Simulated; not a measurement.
# Al (Fm-3m): ballistic conductance, part 2 of 2

Wanted: the ballistic conductance of Al (Fm-3m) along low-index directions, as a figure of merit for narrow wires.

unnamed code; plane-wave DFT, r2SCAN, PAW files; ballistic transport by layer matching (Landauer), zero bias.

So far, lead conductance per cell (G₀): step 3 (current along the normal of (100)) 1.56.

## (5) Current along the normal of (111)

System of this step: Al. The structure is cubic, space group Fm-3m (No. 225). Conventional cell: a = 4.050 Å, b = 4.050 Å, c = 4.050 Å, α = 90.00°, β = 90.00°, γ = 90.00°. Nearest to Al lie 12 Al at 2.86 Å. built on the (1 1 1) plane.

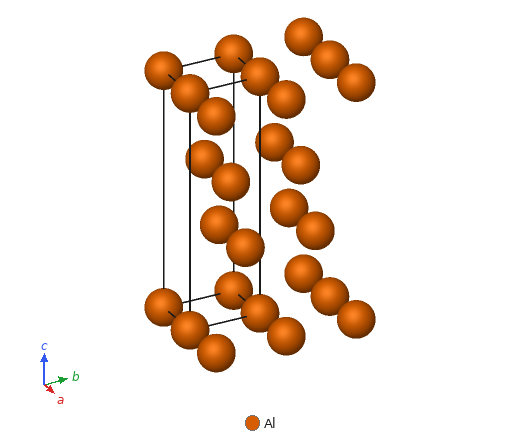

The cell of this step (aluminium orange). 2×2×1 cells are drawn. Some periodic images of atoms are drawn too.

File input.yaml:

```yaml
crystal:
  lattice:
    - [2.8635066922, 0.0, 0.0]
    - [-1.4317533461, 2.4798695393, 0.0]
    - [0.0, 0.0, 7.0141302708]
  atoms:
    - { symbol: Al, position: [0.0, 0.0, 0.0] }
    - { symbol: Al, position: [0.3333333333, 0.6666666667, 0.3333333333] }
    - { symbol: Al, position: [0.6666666667, 0.3333333333, 0.6666666667] }
hamiltonian:
  xc: r2scan
scf:
  occupations: { method: fermi_dirac, width: 0.1 }
kpoints:
  mp_grid: { grid: [16, 16, 6] }
output:
  transmission:
    leads: [[0, 0]]
    kmesh: [34, 34]
    e_range: [-0.27, 0.27]
    de: 0.036
```

Started as:

```
$ dft run input.yaml --threads 2 --pin off --max-ram 4096MiB --backend cpu --events-out ev --progress --plain --runs-dir out
```

Numbers of over 12 decimals in the logs are rounded to 6 here.

The program printed:

```text
[...]
Crystal: 3 atoms, lattice volume = 49.808 Å³
Basis set: ecut = 500 eV, 1249 PW (Γ), exchange–correlation on 96×96×216 points (64 copies of the dense FFT grid, shifted against one another)
Bands: 9, of which v1, the nominal top of the filled ones, is band 5 counted from 1 (4 counted from 0)
Symmetry: 36 space group operations
[...]
k-points: 162 of 1536
[...]
SCF iter   1: F=—  HF=-1621.212000 eV  |F-HF|=—  |Δ(HF+E_count)|=         —  Δρ=3.45e-3  dr2=6.77e-3  dr2_τ=1.25e-2  ethr=1.77e-3  ⟨swp⟩=5.9  Hψ=11552  notcnv=0
[...]
SCF iter   6: F=-1621.235366 eV  HF=-1621.235366 eV  |F-HF|=2.73e-9  |Δ(HF+E_count)|=   4.32e-8  Δρ=5.62e-6  dr2=1.48e-8  dr2_τ=4.76e-11  ethr=1.11e-9  ⟨swp⟩=3.7  Hψ=6097  notcnv=0
SCF 1 converged in 6 iterations: F = -1621.235366 eV  dr2 = 1.48e-8
[...]
transmission: 120 of 1140 steps passed
transmission: 230 of 1140 steps passed
[...]
transmission: 1140 of 1140 steps passed
SCF converged after 6 iterations
Free energy (F): -1621.235366 eV
[...]
Internal energy: -1621.201401 eV  (E = F + TS)
E sigma→0 (E₀):  -1621.218383 eV
Entropy (-TS):   -0.033965 eV (-11.322 meV/atom)
Fermi energy:    7.926527 eV
[...]
--- Band table (eV; the first three rows and the last of 162) ---
[...]
--- Transmission ---
  basis      : 73 plane waves across, 10 finite elements along
  points     : 114, standing for a mesh of 34 x 34
[...]
crystal 0  : Al3, at the sites [0, 0], period 7.0141 Å: whole cells are its period
[...]
filled         : 6.3 meV under the level at which it is neutral
    channels       : 1.293253e0 a spin
[...]
slowest decay  : 0.0365 /Å at (0.3529, 0.2941)
```

The job ended after 26 s (2 threads of AMD EPYC 9R45, shared host; peak memory 0.52 GiB).

This step gave:

```
free energy                                : -1621.2354 eV
energy at zero smearing                    : -1621.2184 eV
Fermi energy                               : 7.927 eV
cell area                                  : 7.101 Å²
ballistic conductance of the lead          : 1.39e15 S/m²
estimated errors of the lead's conductance : 0, 2.7, 0.3 % (band edges, k-mesh, distance from neutral)
lead conductance per cell                  : 1.277 G₀
```

Per spin. Table of open channels, zone mean, lead by energy, zero at the Fermi level:

```csv
energy (eV),"open channels, zone mean, lead"
-0.270,1.21
-0.234,1.21
-0.198,1.21
-0.162,1.20
-0.126,1.24
-0.090,1.24
-0.054,1.25
-0.018,1.24
0.018,1.29
0.054,1.30
0.090,1.31
0.126,1.35
0.162,1.37
0.198,1.37
0.234,1.38
0.270,1.39
```

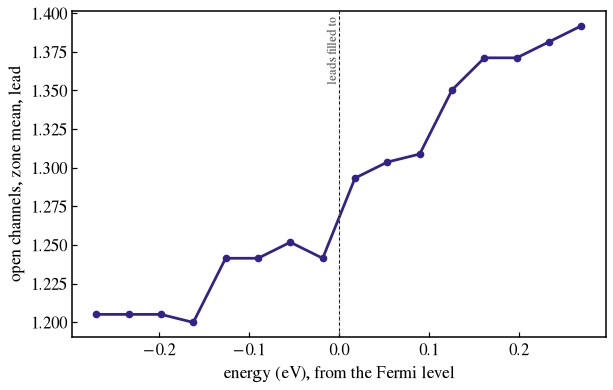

Open channels, zone mean, lead, plotted against energy.

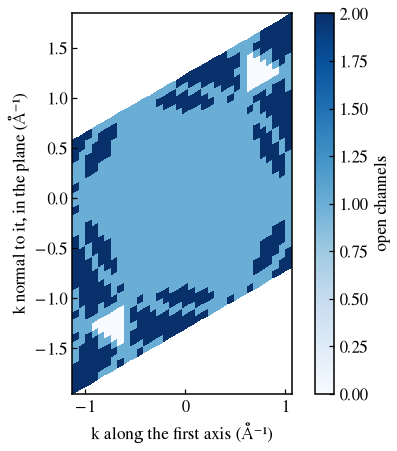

Open channels over k1 and k2. At -0.0180 eV from the Fermi level (the log's summary may quote the solved energy on the other side of it).

The ballistic conductance of the lead is 1.4e15 S/m², 1.9 % over the 1.4e15 S/m² of the last finished run, within the error estimates, leads' steps apart, of 6.8 and 2.7 %.

## (6) Current along the normal of (211)

System of this step: Al. The structure is cubic, space group Fm-3m (No. 225). Conventional cell: a = 4.050 Å, b = 4.050 Å, c = 4.050 Å, α = 90.00°, β = 90.00°, γ = 90.00°. Al has 12 Al at 2.86 Å nearest. built on the (2 1 1) plane.

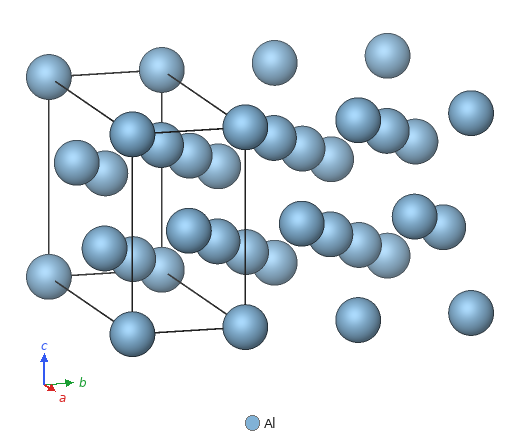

The cell of this step (aluminium light blue). 1×3×1 cells are drawn. Some periodic images of atoms are drawn too.

File input.yaml:

```yaml
crystal:
  lattice:
    - [7.0141302708, 0.0, 0.0]
    - [0.0, 2.8635066922, 0.0]
    - [0.0, 0.0, 4.9597390786]
  atoms:
    - { symbol: Al, position: [0.0, 0.0, 0.0] }
    - { symbol: Al, position: [0.3333333333, 0.5, 0.1666666667] }
    - { symbol: Al, position: [0.6666666667, 0.0, 0.3333333333] }
    - { symbol: Al, position: [0.0, 0.5, 0.5] }
    - { symbol: Al, position: [0.3333333333, 0.0, 0.6666666667] }
    - { symbol: Al, position: [0.6666666667, 0.5, 0.8333333333] }
hamiltonian:
  xc: r2scan
scf:
  occupations: { method: fermi_dirac, width: 0.1 }
kpoints:
  mp_grid: { grid: [6, 14, 8] }
output:
  transmission:
    leads: [[0, 0]]
    kmesh: [12, 28]
    e_range: [-0.27, 0.27]
    de: 0.036
```

The program printed:

```text
[...]
Crystal: 6 atoms, lattice volume = 99.616 Å³
Basis set: ecut = 500 eV, 2549 PW (Γ), exchange–correlation on 216×96×160 points (64 copies of the dense FFT grid, shifted against one another)
Bands: 15, of which v1, the nominal top of the filled ones, is band 9 counted from 1 (8 counted from 0)
Symmetry: 24 space group operations
[...]
k-points: 208 of 672
[...]
SCF iter   1: F=—  HF=-3242.405694 eV  |F-HF|=—  |Δ(HF+E_count)|=         —  Δρ=3.47e-3  dr2=1.37e-2  dr2_τ=2.50e-2  ethr=1.77e-3  ⟨swp⟩=6.4  Hψ=20246  notcnv=0  defer=3
[...]
SCF iter   6: F=-3242.452634 eV  HF=-3242.452634 eV  |F-HF|=3.36e-8  |Δ(HF+E_count)|=   1.25e-7  Δρ=4.77e-6  dr2=2.14e-8  dr2_τ=1.81e-10  ethr=5.56e-10  ⟨swp⟩=4.1  Hψ=11126  notcnv=0
SCF 1 converged in 6 iterations: F = -3242.452634 eV  dr2 = 2.14e-8
[...]
transmission: 77 of 735 steps passed
transmission: 147 of 735 steps passed
[...]
transmission: 735 of 735 steps passed
SCF converged after 6 iterations
Free energy (F): -3242.452634 eV
[...]
Internal energy: -3242.377195 eV  (E = F + TS)
E sigma→0 (E₀):  -3242.414915 eV
Entropy (-TS):   -0.075439 eV (-12.573 meV/atom)
Fermi energy:    7.923385 eV
[...]
--- Band table (eV; the first three rows and the last of 208) ---
  k-point 0: bands = [... 5 lower, 4.7584, 5.4490, 5.4490, 6.2651, 8.4416, 8.4416, 13.3724, 13.8830, ... 2 higher]
  k-point 1: bands = [... 5 lower, 3.9004, 4.2445, 7.0354, 7.3001, 8.5290, 8.5304, 12.5598, 13.1772, ... 2 higher]
  k-point 2: bands = [... 5 lower, 2.7500, 5.7974, 8.7820, 8.7968, 8.7969, 8.9935, 11.5724, 12.0248, ... 2 higher]
  k-point 207: bands = [... 5 lower, 3.1114, 3.3859, 3.3859, 8.9275, 8.9275, 8.9275, 8.9275, 9.5973, ... 2 higher]
--- Transmission ---
  basis      : 211 plane waves across, 7 finite elements along
  points     : 105, standing for a mesh of 12 x 28
[...]
crystal 0  : Al6, at the sites [0, 0], period 4.9597 Å: whole cells are its period
[...]
filled         : 2.6 meV under the level at which it is neutral
    channels       : 3.669643e0 a spin
[...]
```

Elapsed: 4.3 min, on 2 threads; peak memory 0.8 GiB.

This step gave:

- free energy: -3242.4526 eV
- energy at zero smearing: -3242.4149 eV
- Fermi energy: 7.923 eV
- cell area: 20.09 Å²
- ballistic conductance of the lead: 1.42e15 S/m²
- estimated errors of the lead's conductance: 0, 3.9, 0.1 % (band edges, k-mesh, distance from neutral)
- lead conductance per cell: 3.673 G₀

Per spin. Open channels, zone mean, lead against energy, zero at the Fermi level:

```csv
energy (eV),"open channels, zone mean, lead"
-0.270,3.46
-0.234,3.47
-0.198,3.44
-0.162,3.50
-0.126,3.53
-0.090,3.58
-0.054,3.64
-0.018,3.66
0.018,3.67
0.054,3.79
0.090,3.85
0.126,3.90
0.162,3.88
0.198,3.88
0.234,3.86
0.270,3.91
```

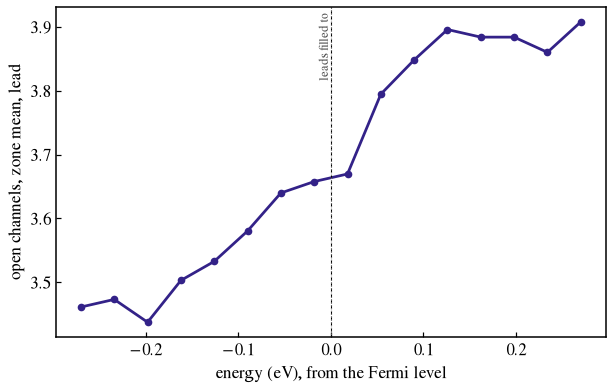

Open channels, zone mean, lead, plotted against energy.

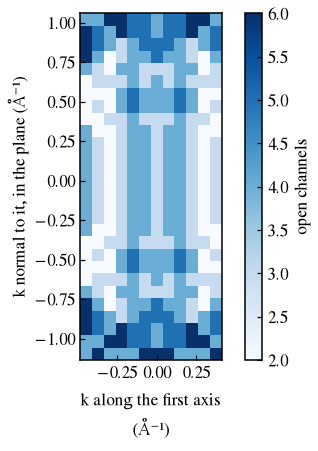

Open channels over k1 and k2. At -0.0180 eV from the Fermi level (the log's summary may quote the solved energy on the other side of it).

K parallel (0, 0); listed up to 1.5 Å⁻¹. Im kz of the slowest decaying states against energy, zero at the Fermi level:

```csv
energy (eV),decay 1 (Å⁻¹),decay 2 (Å⁻¹),decay 3 (Å⁻¹)
-0.270,0.468,1.36,1.38
-0.234,0.457,1.36,1.37
-0.198,0.447,1.35,1.37
-0.162,0.435,1.35,1.37
-0.126,0.424,1.34,1.36
-0.090,0.412,1.34,1.36
-0.054,0.400,1.34,1.36
-0.018,0.387,1.33,1.36
0.018,0.374,1.33,1.35
0.054,0.360,1.32,1.35
0.090,0.346,1.32,1.35
0.126,0.332,1.32,1.34
0.162,0.316,1.31,1.34
0.198,0.300,1.31,1.34
0.234,0.283,1.30,1.33
0.270,0.264,1.30,1.33
```

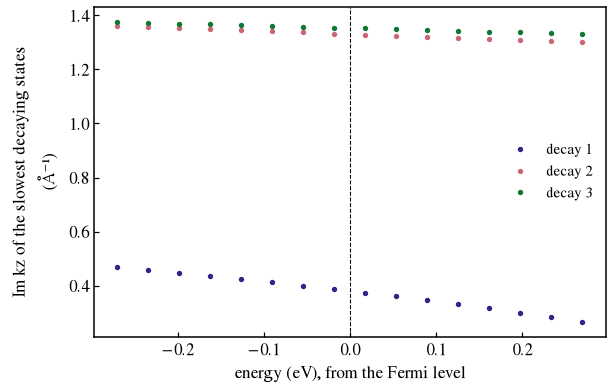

Im kz of the slowest decaying states against energy.

The ballistic conductance of the lead is 1.4e15 S/m², 1.7 % over the 1.4e15 S/m² of the last finished run, within the error estimates, leads' steps apart, of 2.7 and 3.9 %.

## (7) Sums over the Fermi surface

This step: plane-wave DFT, r2SCAN, PAW files; ballistic transport by layer matching (Landauer), zero bias; Drude sums at 300 K from the states by energy.

This step gave:

```yaml
neutral_level: 0.01537 eV from the run's Fermi level
dos_at_the_fermi_level: 0.3868 states/eV a cell
dos_at_the_fermi_level_per_atom: 0.3868 states/eV an atom
plasma_energies: 12.38, 12.38, 12.38 eV
r_m_s_fermi_speed: 1587339 m/s
resistivity_x_relaxation_time_principal_values: 3.19e-22, 3.19e-22, 3.19e-22 Ω m s
resistivity_x_relaxation_time: 3.19e-22 Ω m s
```

Conductivity over relaxation time, 300 K, Cartesian axes of the cell (S/(m s)):

```
3134610000000000196608                   3132                   3132
                  3132 3134610000000000196608                  -3132
                  3132                  -3132 3134610000000000196608
```

Table of density of states, thermal kernel of 300 K by energy, zero at the neutral level; read off at these points:

```csv
energy (eV),"density of states, thermal kernel of 300 K (states/eV a cell)"
-1.50,0.348
-1.30,0.360
-1.15,0.371
-1.00,0.388
-0.95,0.386
-0.80,0.373
-0.60,0.354
-0.45,0.339
-0.25,0.345
-0.10,0.365
0.00,0.387
0.10,0.394
0.25,0.396
0.45,0.398
0.60,0.398
0.65,0.398
0.80,0.398
0.95,0.397
1.15,0.396
1.30,0.394
1.50,0.397
```

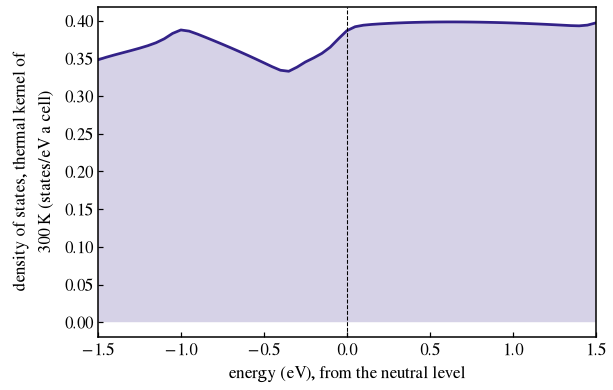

Density of states, thermal kernel of 300 K against energy.

The squared plasma energy, xx = yy = zz by chemical potential, zero at the neutral level:

| chemical potential (eV) | squared plasma energy, xx = yy = zz (eV²) |
| --- | --- |
| -1.4 | 139 |
| -1.2 | 145 |
| -1.0 | 150 |
| -0.8 | 153 |
| -0.6 | 152 |
| -0.4 | 149 |
| -0.2 | 148 |
| 0.0 | 153 |
| 0.2 | 162 |
| 0.4 | 169 |
| 0.6 | 176 |
| 0.8 | 181 |
| 1.0 | 186 |
| 1.2 | 190 |
| 1.4 | 194 |

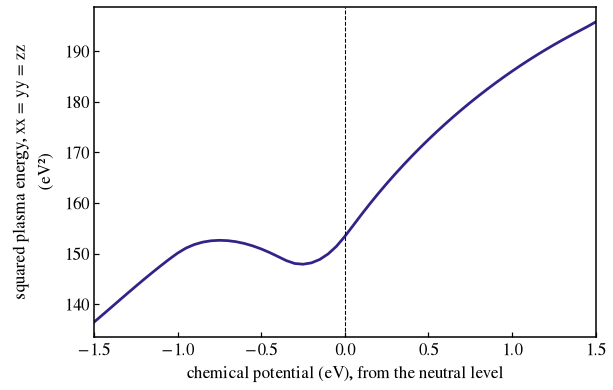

Squared plasma energy, xx = yy = zz against chemical potential.

The last column is rho x lambda for a spherical Fermi surface alone. Sharvin, by row:

| run | G per area (S/m²) | 0.75 / (G per area) (Ω m²) |
| --- | --- | --- |
| hkl100 | 1.47e15 | 5.10e-16 |
| hkl110 | 1.37e15 | 5.48e-16 |
| hkl111 | 1.39e15 | 5.38e-16 |
| hkl211 | 1.42e15 | 5.29e-16 |

## (8) Outcome

| Item | Value |
| --- | --- |
| Sharvin conductance along the normal of (100) | 1.5e15 S/m² |
| Sharvin conductance along the normal of (110) | 1.4e15 S/m² |
| Sharvin conductance along the normal of (111) | 1.4e15 S/m² |
| Sharvin conductance along the normal of (211) | 1.4e15 S/m² |
| DOS at the Fermi level per atom | 0.387 states/eV an atom |
| r.m.s. Fermi speed | 1.6e6 m/s |
| resistivity × relaxation time | 3.2e-22 Ω m s |

**Reading.** Al (Fm-3m) conducts ballistically at 1.4 to 1.5×10¹⁵ S/m², above copper's free-electron value, G0 k_F²/4π = 1.14×10¹⁵ S/m² for k_F = 1.36 Å⁻¹. The mean over these directions is 1.4×10¹⁵ S/m²; for a spherical Fermi surface 3/(4 G/A) would give ρλ = 5.3×10⁻¹⁶ Ω m², and narrow wires want a small ρλ. The best direction conducts 7.5 % more than the worst; with an error estimate of up to 6.8 % on each value, that isn't resolved. With the measured resistivity, 2.733 µΩ cm at 300 K (CRC Handbook of Chemistry and Physics, 84th ed., 2003, Electrical Resistivity of Pure Metals), ρτ gives a relaxation time of 12 fs and a mean free path near 19 nm. A ballistic conductance counts channels; it says nothing of how often electrons scatter. 1 further run is left out: refused by the program, or repeats without effect or without named leads.

[Logs are printed without paths, hosts, clocks, repeated set-up lines and the standing remarks that a program may print on its own settings, such as how far it seeks lower states.]

[Hosts, paths, dates, database ids (printed as entryN), source tags and the programs' standing remarks are cut or masked in the printed files.]
